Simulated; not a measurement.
**Ga_Mg in MgS (F-43m): charge-transition levels and formation energies**

Charge states of Ga_Mg in MgS (F-43m), set against the band edges. Model: a cell of 54 host atoms with 1 Mg taken out and 1 Ga put in.

Program: an electronic-structure code. Level of theory: place-levels on r2SCAN runs: charge-transition levels and formation energies with image-charge correction and potential alignment at the atomic sites; PAW set soft_1. Results are calculated unless marked as measured.

**1. The starting structure**

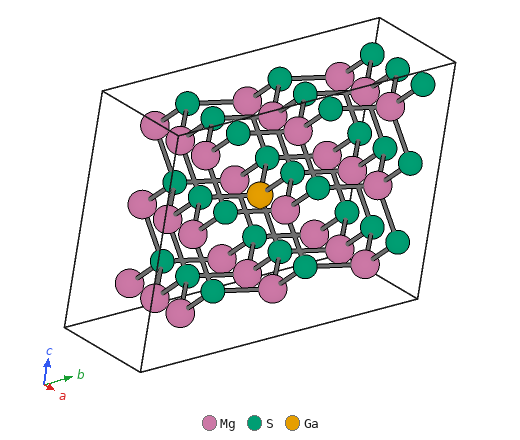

The starting structure, seen slightly off an axis (magnesium pink, sulfur teal, gallium orange).

The cell holds 54 atoms: 26 Mg, 27 S and 1 Ga. Cell: a = 12.014 Å, b = 12.014 Å, c = 12.014 Å, α = 60.0°, β = 60.0°, γ = 60.0°. It derives from MgS (space group F-43m). Nearest the centre at fractional (0.333, 0.667, 0.667): Ga35 at 0.00 Å, S34 at 2.45 Å, S30 at 2.45 Å, S18 at 2.45 Å, S36 at 2.45 Å, Mg29 at 4.00 Å, Mg13 at 4.00 Å, Mg25 at 4.00 Å.

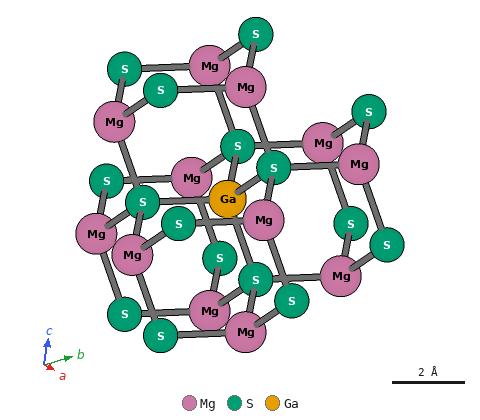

The atoms within 5 Å of the centre.

As a file:

```xyz
54
Lattice="0.0000 8.4952 8.4952 8.4952 0.0000 8.4952 8.4952 8.4952 0.0000" Properties=species:S:1:pos:R:3 pbc="T T T"
Mg    0.0000    0.0000    0.0000
S     1.4159    1.4159    1.4159
Mg    2.8317    2.8317    0.0000
S     4.2476    4.2476    1.4159
Mg    5.6634    5.6634    0.0000
S     7.0793    7.0793    1.4159
Mg    2.8317    0.0000    2.8317
S     4.2476    1.4159    4.2476
Mg    5.6634    2.8317    2.8317
S     7.0793    4.2476    4.2476
Mg    8.4952    5.6634    2.8317
S     9.9110    7.0793    4.2476
Mg    5.6634    0.0000    5.6634
S     7.0793    1.4159    7.0793
Mg    8.4952    2.8317    5.6634
S     9.9110    4.2476    7.0793
Mg   11.3269    5.6634    5.6634
S    12.7427    7.0793    7.0793
Mg    0.0000    2.8317    2.8317
S     1.4159    4.2476    4.2476
Mg    2.8317    5.6634    2.8317
S     4.2476    7.0793    4.2476
Mg    5.6634    8.4952    2.8317
S     7.0793    9.9110    4.2476
Mg    2.8317    2.8317    5.6634
S     4.2476    4.2476    7.0793
Mg    5.6634    5.6634    5.6634
S     7.0793    7.0793    7.0793
Mg    8.4952    8.4952    5.6634
S     9.9110    9.9110    7.0793
Mg    5.6634    2.8317    8.4952
S     7.0793    4.2476    9.9110
Mg    8.4952    5.6634    8.4952
S     9.9110    7.0793    9.9110
Ga   11.3269    8.4952    8.4952
S    12.7427    9.9110    9.9110
Mg    0.0000    5.6634    5.6634
S     1.4159    7.0793    7.0793
Mg    2.8317    8.4952    5.6634
S     4.2476    9.9110    7.0793
Mg    5.6634   11.3269    5.6634
S     7.0793   12.7427    7.0793
Mg    2.8317    5.6634    8.4952
S     4.2476    7.0793    9.9110
Mg    5.6634    8.4952    8.4952
S     7.0793    9.9110    9.9110
Mg    8.4952   11.3269    8.4952
S     9.9110   12.7427    9.9110
Mg    5.6634    5.6634   11.3269
S     7.0793    7.0793   12.7427
Mg    8.4952    8.4952   11.3269
S     9.9110    9.9110   12.7427
Mg   11.3269   11.3269   11.3269
S    12.7427   12.7427   12.7427
```

Known beforehand: the electronic dielectric constant, 4.14, and the static one, 6.73, computed on the host (DFPT, PBEsol, on the r2SCAN cell), and a cell off the functional's own equilibrium shifts the ionic part.

The cell's shortest repeat is 12.0 Å.

**2. Charge states**

Levels follow from differences of total energies between charge states, each relaxed by itself.

Random displacements of about 0.05 Å break the site symmetry at the start, so that the relaxation can reach a distorted minimum if there is one. Forces are taken at one point at (¼, ¼, ¼). The cell holds 1 electron fewer than the neutral one, with a uniform background that keeps it neutral on the whole.

The sampling was tested on the host first: at the k-points planned (1x1x1 shifted 0.25 0.25 0.25) its energy lies 0.020 eV an atom from the dense-mesh value, under the bound of 0.02 eV set for this test; that bounds the host's error, not the defect's.

One of the inputs; charge, spin and start change from state to state.

File qp1.relax/input.yaml:

```yaml
crystal:
  lattice:
    - [0.0, 2.83172021, 2.83172021]
    - [2.83172021, 0.0, 2.83172021]
    - [2.83172021, 2.83172021, 0.0]
  atoms:
    - { symbol: Mg, position: [0.0, 0.0, 0.0] }
    - { symbol: S, position: [0.25, 0.25, 0.25] }
  supercell: [3, 3, 3]
  defects: [{ substitution: { at: 34, symbol: Ga } }]
total_charge: 1
basis:
  ecutwfc: 500
  xc_grid: 2
hamiltonian:
  xc: r2scan
  pseudopotentials: { kind: paw, paw: { folder: soft_1 } }
kpoints:
  mp_grid: { grid: [1, 1, 1], shift: [0.25, 0.25, 0.25] }
scf:
  occupations: { method: fixed }
  max_iter: 100
output:
  forces: true
  charged_corrections: { epsilon: 4.14, static_epsilon: 6.73 }
relax:
  f_tol: 0.02
  max_steps: 80
  random_displacement: { amplitude: 0.05, seed: 6375 }
checkpoint:
  write: "../qp1.relax.run"
  compress: false
  write_wavefunctions: true
  write_every: 100000
```

Command:

```sh
$ dft run input.yaml --threads 4 --pin off --max-ram 15073MiB --backend cpu --events-out ev --progress --plain --runs-dir out
```

Defect states can disperse in a cell of this size, so the energy is taken again at a 2×2×2 shifted mesh, on the relaxed structure.

The run of this state that the levels use, under r2SCAN:

File qp1.point/input.yaml:

```yaml
crystal:
  checkpoint: "../qp1.relax.run"
  host: checkpoint
total_charge: 1
basis:
  ecutwfc: 500
  xc_grid: 2
hamiltonian:
  xc: r2scan
  pseudopotentials: { kind: paw, paw: { folder: soft_1 } }
kpoints:
  mp_grid: { grid: [2, 2, 2], shift: [0.5, 0.5, 0.5] }
scf:
  occupations: { method: fermi_dirac, width: 0.01 }
  max_iter: 100
output:
  forces: true
  eigenvalues: true
  charged_corrections:
    epsilon: 4.14
    static_epsilon: 6.73
    defect_position: [0.333333, 0.666667, 0.666667]
  eigenstates: { localisation: true }
  populations: true
  band_densities: [{ bands: [v1, v1] }, { bands: [c1, c1] }]
  write_density: true
  write_potential: true
  volumetric_format: npy
  elf: true
checkpoint:
  read: "../qp1.relax.run"
  write: "../qp1.point.run"
  compress: false
  write_wavefunctions: false
  write_every: 100000
```

Relaxations under r2SCAN at one point at (¼, ¼, ¼); times on 4 threads of Arm Neoverse V2, shared host:

```
charge  moment (μB)  occupations    outcome  steps  largest displacement against the far atoms (Å)     time
     0            1        fixed  converged      4                                            0.05  4.8 min
    +1            0        fixed  converged      4                                            0.14  2.1 min
```

Single points under r2SCAN at a 2×2×2 shifted mesh; times on 4 threads of Arm Neoverse V2, shared host:

```
charge  moment (μB)  occupations    outcome     time
     0            1  fermi-dirac  converged  7.4 min
    +1            0  fermi-dirac  converged  2.9 min
```

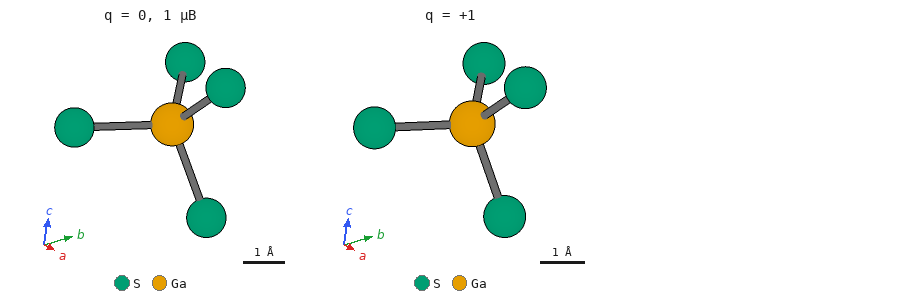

The structures near the centre after relaxation with r2SCAN, by charge.

Distances (Å) from Ga35 to the nearest atoms after relaxation with r2SCAN:

```
charge  moment (μB)      1.      2.      3.      4.       5.       6.
     0            1  S 2.48  S 2.48  S 2.48  S 2.49  Mg 3.98  Mg 3.98
    +1            0  S 2.32  S 2.32  S 2.32  S 2.32  Mg 4.02  Mg 4.02
```

**3. Placing the levels, r2SCAN**

A charged cell interacts with its images and the background, and its potential has another zero than the host's. place-levels removes the first by a point-charge model, screened by the static dielectric constant since the ions have relaxed around the charge, and the second by comparing potentials at atoms far from the defect.

The host is a run of the defect-free crystal in the same cutoffs, grids and k-points, so that basis and sampling errors cancel in part in the differences. The host is run in a cell of 2 atoms on a matching mesh. Its band edges are searched through the zone by a band path, so the gap is smaller than, or equal to, that on the mesh. Chemical potentials are energies per atom of Mg (hcp) and Ga (alpha-Ga (Cmce)), run with the same functional and cutoff.

File levels.point.yaml:

```yaml
host:
  run: host.point.run
states: [q0_M1.point.run, qp1.point.run]
geometry_from:
  q0_M1.point.run: q0_M1.relax.run
  qp1.point.run: qp1.relax.run
  host.point.run: host.relax.run
chemical_potentials:
  Mg:
    energy: -1926.407918
    dataset: "<sha256 of the dataset>"
  Ga:
    energy: -3790.270342
    dataset: <sha256 of the dataset>
epsilon: 4.14
static_epsilon: 6.73
vertical:
  - { from: qp1.point.run, to: qp1.point_neutral.run }
```

Command:

```sh
$ dft place-levels levels.point.yaml -- --threads 4 --pin off --max-ram 15073MiB
```

Numbers of over 12 decimals in the logs are rounded to 6 here.

Log:

```text
[... repeated set-up lines and file paths are left out, and long positions are rounded to six places ...]
(+1/0) 3.333 eV above the valence edge, 0.809 eV under the conduction edge
formation energy of charge +1: -0.147 eV with the Fermi level at the valence edge
formation energy of charge 0: +3.186 eV with the Fermi level at the valence edge
vertical +1 to 0: no energy, since no alignment is typed
  the change from vertical[0].from (qp1.point.run) to vertical[0].to (qp1.point_neutral.run): by its potential at epsilon 4.14 it stands at 0.399 0.732 0.733, with an rms radius of about 2.5 Å (1.4 1.4 1.4 Å across the planes of the cell's vectors); [...]
  edges by r2scan, gap 4.143 eV; the host is sampled to repeats of 24.03 Å
  the defect's cells are sampled to repeats of 24.03 Å, like sampling
  charge +1: -78425.5084 eV with its correction of +0.312 eV, at epsilon 6.73, aligned at sites: +0.0233 eV, mean over 19 atomic sites at or beyond 6.01 Å from the defect at [0.3333, 0.6667, 0.6667], with +0.000000 for the charge's moments and without [...]
  charge 0: +0.000 eV for its dipole among its images, +0.000 omitted
  of states[1] (qp1.point.run): its alignment with the host at atomic sites is doubtful: the mean over the far sites moves by -0.1066 eV from their farther parts to their nearer, more than 0.05 eV. [...]
  of states[0] (q0_M1.point.run): stability_check_not_made
  of vertical[0].to (qp1.point_neutral.run): its moments are held at its close (magnetization.spin_locking), by a field of 0.054 eV a Bohr magneton, and its energy and levels are of the state that this holds: a run that lets them go can end lower; [...]
```

The job ended after 0.18 s (4 threads of Arm Neoverse V2, shared host).

Levels between the charges placed, in eV above the valence top:

```
        gap (eV)  (+1/0)
r2SCAN      4.14    3.33
```

Corrections by state:

```
charge  moment (μB)  image terms and alignment (eV)  band filling (eV)  ε used  over the lowest of its charge, as the program ranks them, band filling apart (eV)
    +1          0.0                           0.312                  -    6.73                                                                              0.000
     0          1.0                           0.000                  -       -                                                                              0.000
```

The charged structures listed were also run neutral, and place-levels reads from each pair, by the potential or the spins, how wide the charge is by which they differ; that can be the carrier of either run.

```
charge  rms radius (Å)  spread where it is widest against the cell (Å)  wide from (Å)  reading
    +1             2.5                                            1.42           1.70   narrow
```

The neutral runs of these pairs need not share the spin of the lowest neutral state, and very wide values only mean spread over the cell.

From the program's caveats on the states, each cut to its opening words:

- charge +1: its alignment with the host at atomic sites is doubtful: the mean over the far sites moves by -0.1066 eV from their farther parts to their nearer, more than [...]
- charge 0 (1 μB): flagged: stability check not made

Chemical potentials of the elements' reference phases, run alike. Formation energy by charge state (elemental references; gap 4.14 eV):

```
charge  at valence top (eV)  at conduction bottom (eV)  correction included (eV)
    +1                -0.15                       4.00                      0.31
     0                 3.19                       3.19                      0.00
```

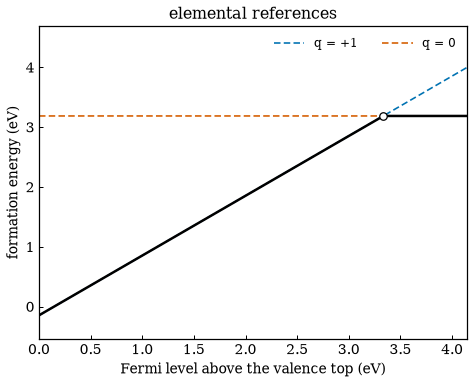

Formation energy against Fermi level; the thick line follows the lowest charge state and circles mark the transition levels.

The charge transition levels (eV, zero at the valence-band top of the host):

```
       conduction bottom  valence top
Ga_Mg               4.14         0.00
```

```
        level  energy (eV)
Ga_Mg  (+1/0)         3.33
```

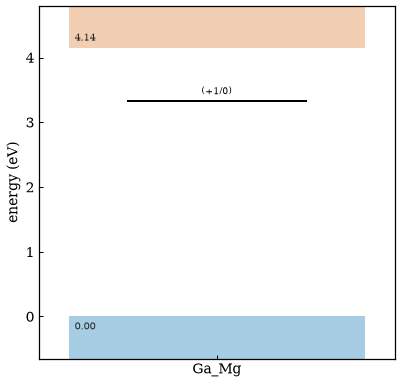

Charge transition levels. Shaded: valence and conduction bands.

**4. Effect of the sampling**

The relaxations' own energies give the levels at their sampling, for comparison.

File levels.relax_mesh.yaml:

```yaml
host:
  run: host.relax.run
states: [q0_M1.relax.run, qp1.relax.run]
chemical_potentials:
  Mg:
    energy: -1926.407918
    dataset: "<sha256 of the dataset>"
  Ga:
    energy: -3790.270342
    dataset: <sha256 of the dataset>
```

Command:

```sh
$ dft place-levels levels.relax_mesh.yaml -- --threads 4 --pin off --max-ram 15073MiB
```

Log:

```text
(+1/0) 3.187 eV above the valence edge, 0.945 eV under the conduction edge
formation energy of charge +1: -0.097 eV with the Fermi level at the valence edge
formation energy of charge 0: +3.090 eV with the Fermi level at the valence edge
  edges by r2scan, gap 4.131 eV; the host is sampled to repeats of 12.01 Å
[... the lines on each state left out ...]
```

It took 0.07 s on 4 threads.

Levels between neighbouring charges, in eV above the valence top:

```
                        gap (eV)  (+1/0)
one point at (¼, ¼, ¼)      4.13    3.19
  a 2×2×2 shifted mesh      4.14    3.33
```

Going from one point at (¼, ¼, ¼) to a 2×2×2 shifted mesh moves the levels that carry no band-filling term by up to 0.15 eV and formation energies against the elements by up to 0.10 eV.

**5. A changed set-up**

A choice is tested by changing it alone.

levels.try1.yaml is levels.point.yaml with these lines changed:

```diff
-epsilon: 4.14
-static_epsilon: 6.73
+epsilon: 5.51
+static_epsilon: 8.95
```

Command:

```sh
$ dft place-levels levels.try1.yaml -- --threads 4 --pin off --max-ram 15073MiB
```

Log:

```text
(+1/0) 3.381 eV above the valence edge, 0.762 eV under the conduction edge
formation energy of charge +1: -0.195 eV with the Fermi level at the valence edge
formation energy of charge 0: +3.186 eV with the Fermi level at the valence edge
vertical +1 to 0: no energy, since no alignment is typed
  edges by r2scan, gap 4.143 eV; the host is sampled to repeats of 24.03 Å
[... the lines on each state left out ...]
```

The job ended after 0.18 s (4 threads of Arm Neoverse V2, shared host).

The change: dielectric constants a third too high.

Levels in eV above the valence top; the changed ones are not the defect's:

```
           gap (eV)  (+1/0)
  changed      4.14    3.38
as set up      4.14    3.33
```

The largest shift is 0.05 eV.

**6. Outcome**

- gap of the host: 4.14 eV (r2SCAN)
- level (plus 1/0): 3.33 eV above the valence top
- lowest of the charges placed, just above the valence top (0.02 eV): +1
- lowest of the charges placed, just below the conduction bottom (0.02 eV): 0
- lowest formation energy at mid-gap of the charges run, elemental references: 1.92 eV

Of the charges placed (0 and +1), the lowest changes at 3.33 eV (+1/0) above the valence top, in a gap of 4.14 eV. Charges above +1 and below 0 were not placed, so these runs say nothing of levels that involve them. States placed: +1 at 0 μB; 0 at 1 μB. Other spin states or structures, where not listed, weren't placed. Ga is taken at its element; compounds, which aren't counted here, bound the chemical potentials and would shift these formation energies. Going from one point at (¼, ¼, ¼) to a 2×2×2 shifted mesh moves the levels that carry no band-filling term by up to 0.15 eV and formation energies against the elements by up to 0.10 eV. The program doubts the alignment of potentials for at least one state, a sign that the cell is small. Keep in mind: r2SCAN makes the gap too small and tends to spread out bound carriers; force components of up to 0.10 eV/Å remain in a run at the final settings.

[Logs are printed without paths, hosts, clocks, repeated set-up lines and the standing remarks that a program may print on its own settings, such as how far it seeks lower states.]

[Hosts, paths, dates, database ids (printed as entryN), source tags and the programs' standing remarks are cut or masked in the printed files.]

[Where a table of states has a column of steps, it counts the stored structures, which are thinned; the runs took as many ionic steps or more.]

[A defect's name tells the site on which it was built; relaxed atoms can leave that site.]

[For some hosts the program warned that the k-mesh of the response run may be too coarse for force constants and the static dielectric constant; such warnings are not shown here.]
